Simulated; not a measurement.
## Run report: C$_{2}$H$_{4}$ClFSi$_{2}$, single-point calculation

- system: C$_{2}$H$_{4}$ClFSi$_{2}$, SMILES F[SiH2]C#C[SiH2]Cl
- method: RKS PBE0-D4/def2-SVP

The geometry comes from this level: PBE0-D4/def2-TZVP.

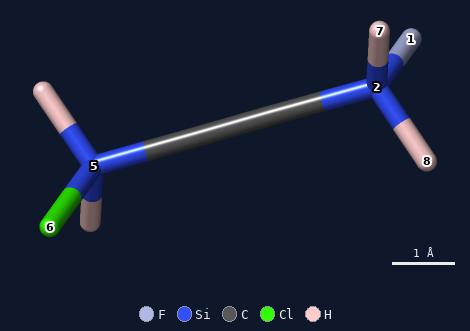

Figure 1. The input geometry (stick view, seen at an oblique angle; atoms are numbered from 1 in the order of the input). Bond lengths as drawn: Cl–Si 2.05 Å, C–C 1.21 Å, C–Si 1.82 Å, F–Si 1.59 Å and H–Si 1.48 Å.

Input file:
```yaml
crystal:
  periodic: [false, false, false]
  atoms:
    - {symbol: F, position_ang: [-0.166378, -3.108168, 1.254638]}
    - {symbol: Si, position_ang: [0.201095, -2.437116, -0.144154]}
    - {symbol: C, position_ang: [0.043421, -0.628509, 0.013645]}
    - {symbol: C, position_ang: [-0.052458, 0.579410, 0.086461]}
    - {symbol: Si, position_ang: [-0.203438, 2.389863, 0.220200]}
    - {symbol: Cl, position_ang: [0.259800, 3.233391, -1.586665]}
    - {symbol: H, position_ang: [-0.749652, -2.928726, -1.163275]}
    - {symbol: H, position_ang: [1.598657, -2.783963, -0.476917]}
    - {symbol: H, position_ang: [-1.596262, 2.743132, 0.564940]}
    - {symbol: H, position_ang: [0.748416, 2.889387, 1.234128]}
basis:
  gaussian: {orbitals: def2-SVP}
hamiltonian: {xc: pbe0, dispersion: d4}
output: {orbitals: {seedname: orbitals}}
```

Run on 4 CPU threads, shared host.

The program's output:
```
Functional definition: PBE0
  name "PBE0"
  cite "Adamo & Barone, J. Chem. Phys. 110, 6158 (1999) doi:10.1063/1.478522"
  cite "Perdew, Burke & Ernzerhof, Phys. Rev. Lett. 77, 3865 (1996) doi:10.1103/PhysRevLett.77.3865"
  parent pbe
  parameter a = 0.25
  parameter kappa = 0.804
  parameter beta = 0.06672455060314922
  exchange = (1 - a)*pbe_x(kappa = kappa, mu = beta*pi^2/3) + a*exact_x
  correlation = pbe_c(beta = beta)
1114 factors; integrals over basis functions are off by at most 1.1e-3 eV
mean field evaluation 1: about -33102.2607 eV, gradient 4.3e1 eV
mean field evaluation 2: about -33100.6088 eV, gradient 5.2e1 eV
mean field evaluation 4: about -33106.4820 eV, gradient 2.5e0 eV
mean field evaluation 8: about -33106.5774 eV, gradient 5.0e-1 eV
mean field evaluation 16: about -33106.5780 eV, gradient 1.9e-5 eV
mean field -33106.57796302 eV, -1216.6442996965 hartree, gradient 1.9e-5 eV, S^2 0.000000; 0 other end points of the search recorded, 0 dependent functions left out
reference -33106.57799386 eV, -1216.6443008300 hartree; 35, 35 occupied and 81, 81 virtual orbitals, 1114 factors
Total energy: -33106.79332690 eV, -1216.6522141730 hartree
```

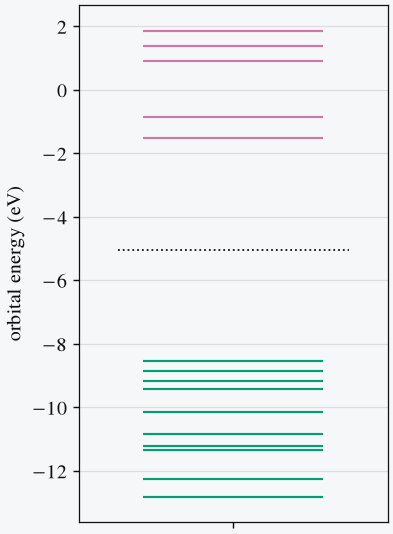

Figure 2. Orbital energies near the frontier; the dotted line parts filled from empty levels, and levels within 0.02 eV of each other stand side by side. Highest filled −8.56 eV, lowest empty −1.51 eV, 7.05 eV apart.

Key numbers:

| quantity | value |
| --- | --- |
| outcome | converged |
| total energy | −33106.7933 eV |
| mean-field energy | −33106.5780 eV |
| dispersion energy | −0.2153 eV |
| SCF solution under orbital rotations | stable |
| HOMO | −8.56 eV |
| LUMO | −1.51 eV |
| wall time | 1.3 s (CPU time 4.4 s) |
| peak memory | 0.26 GiB |
